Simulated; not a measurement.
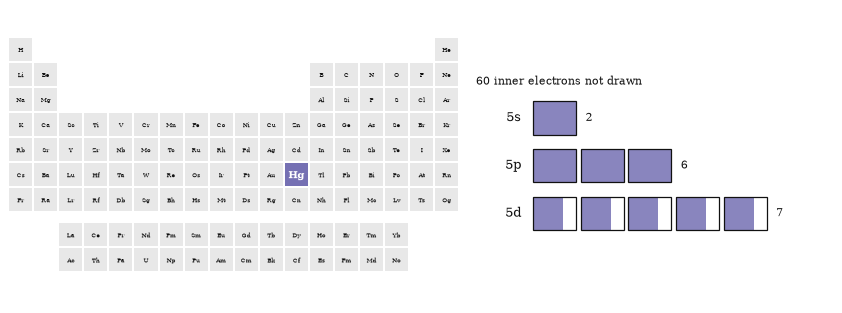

Left, the place of mercury in the periodic table; right, the outer shells as the input fills them: a box for each of the 2l + 1 orbitals, shaded by the share of the shell that is filled, with the electron count at the right.

**Atomic calculation for Hg⁵⁺**

System: the Hg⁵⁺ ion in the configuration [Xe] 4f14 5d7 (high spin).
Method: scalar-relativistic Kohn-Sham, BLYP, spin-polarised, spherical densities, finite nucleus (the in-house radial solver).

## Input
```
Z 80
configuration [Xe] 4f14 5d7
relativity scalar-relativistic
functional b88,lyp
spin polarised
nucleus finite rms 5.4648 fm
c 137.035999084
```

Energies in input and log are in hartree, lengths in bohr (the nuclear radius in fm).

## The program's output
```
1s      1   1.0000       -3058.02463046
2s      1   1.0000        -544.13488730
2p      1   3.0000        -469.75923458
3s      1   1.0000        -131.05446308
3p      1   3.0000        -109.55521586
3d      1   5.0000         -86.88819263
4s      1   1.0000         -30.78065283
4p      1   3.0000         -23.72760800
4d      1   5.0000         -15.34767289
4f      1   7.0000          -6.05577825
5s      1   1.0000          -6.85569233
5p      1   3.0000          -4.92847063
5d      1   5.0000          -2.71053756
1s      2   1.0000       -3058.02467172
2s      2   1.0000        -544.12397869
2p      2   3.0000        -469.75027948
3s      2   1.0000        -131.05017674
3p      2   3.0000        -109.55045060
3d      2   5.0000         -86.88019512
4s      2   1.0000         -30.76980047
4p      2   3.0000         -23.71743323
4d      2   5.0000         -15.33589040
4f      2   7.0000          -6.03989654
5s      2   1.0000          -6.78749424
5p      2   3.0000          -4.84696226
5d      2   2.0000          -2.62298973
Etot -19612.4690484937
Ekin 22004.11124462037
Encl -48658.08514160162
Eh 7410.497119074381
Exc -368.9922705868282
err 1.553799709389154e-08
it 15
```

## Orbitals

| orbital | occupation | energy (eV) | ⟨r⟩ (bohr) | outer maximum (bohr) |
| --- | --- | --- | --- | --- |
| 1s down | 1 | −83213.1 | 0.01659 | 0.0102 |
| 1s up | 1 | −83213.1 | 0.01659 | 0.0102 |
| 2s up | 1 | −14806.7 | 0.06993 | 0.0592 |
| 2s down | 1 | −14806.4 | 0.06993 | 0.0592 |
| 2p up | 3 | −12782.8 | 0.06328 | 0.0491 |
| 2p down | 3 | −12782.6 | 0.06328 | 0.0491 |
| 3s up | 1 | −3566.2 | 0.1807 | 0.167 |
| 3s down | 1 | −3566.1 | 0.1807 | 0.167 |
| 3p up | 3 | −2981.1 | 0.1821 | 0.166 |
| 3p down | 3 | −2981.0 | 0.1821 | 0.166 |
| 3d up | 5 | −2364.3 | 0.1650 | 0.135 |
| 3d down | 5 | −2364.1 | 0.1650 | 0.135 |
| 4s up | 1 | −837.584 | 0.3992 | 0.376 |
| 4s down | 1 | −837.289 | 0.3993 | 0.376 |
| 4p up | 3 | −645.661 | 0.4254 | 0.396 |
| 4p down | 3 | −645.384 | 0.4254 | 0.396 |
| 4d up | 5 | −417.631 | 0.4489 | 0.403 |
| 4d down | 5 | −417.311 | 0.4487 | 0.403 |
| 5s up | 1 | −186.553 | 0.8951 | 0.826 |
| 5s down | 1 | −184.697 | 0.8922 | 0.824 |
| 4f up | 7 | −164.786 | 0.4819 | 0.366 |
| 4f down | 7 | −164.354 | 0.4808 | 0.366 |
| 5p up | 3 | −134.111 | 1.019 | 0.923 |
| 5p down | 3 | −131.893 | 1.016 | 0.920 |
| 5d up | 5 | −73.757 | 1.298 | 1.12 |
| 5d down | 2 | −71.375 | 1.305 | 1.12 |

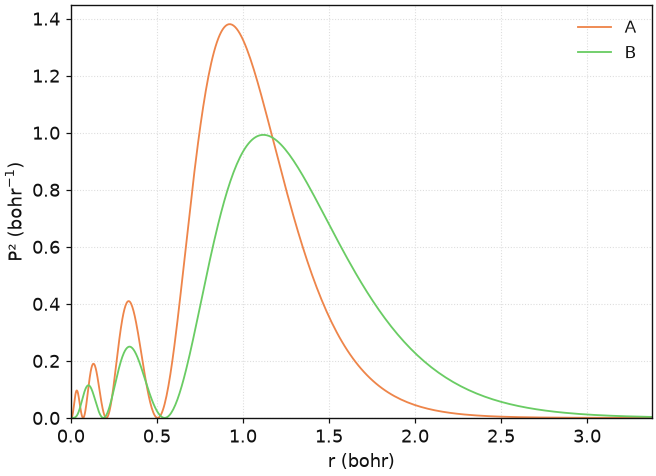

The radial probability densities P² of 5d up and 5p up. A is 5p up; B is 5d up. 5p up: outer maximum at 0.923 bohr, ⟨r⟩ = 1.02 bohr, 3 nodes, eigenvalue −134.1 eV; 5d up: outer maximum at 1.12 bohr, ⟨r⟩ = 1.30 bohr, 2 nodes, eigenvalue −73.8 eV.

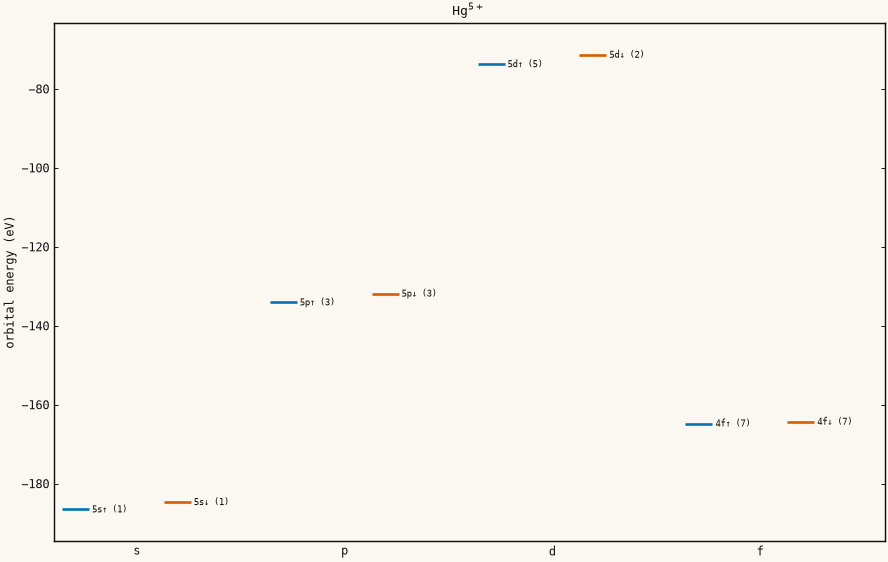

The outer levels are drawn by angular momentum (occupations in brackets, up spins at the left of each column and down spins at the right). The highest occupied level is 5d down at −71.4 eV. The highest 4 occupied levels, from the top down, are 5d down (−71.4 eV), 5d up (−73.8 eV), 5p down (−131.9 eV), 5p up (−134.1 eV). The largest exchange splitting (down less up) among the shells drawn in both spins is that of 5d, 2.38 eV.

## Results in brief

- outcome: converged
- total energy: −19612.4690 hartree
- kinetic energy: 22004.1112 hartree
- electron–nucleus energy: −48658.0851 hartree
- Hartree energy: 7410.4971 hartree
- exchange–correlation energy: −368.992271 hartree
- radius at density 0.001 e/bohr³: 2.94 bohr
- SCF iterations: 15
- hardware: 1 CPU thread, shared host

Time and hardware: the run behind this took 0.22 s of wall time on one thread (processor not recorded).
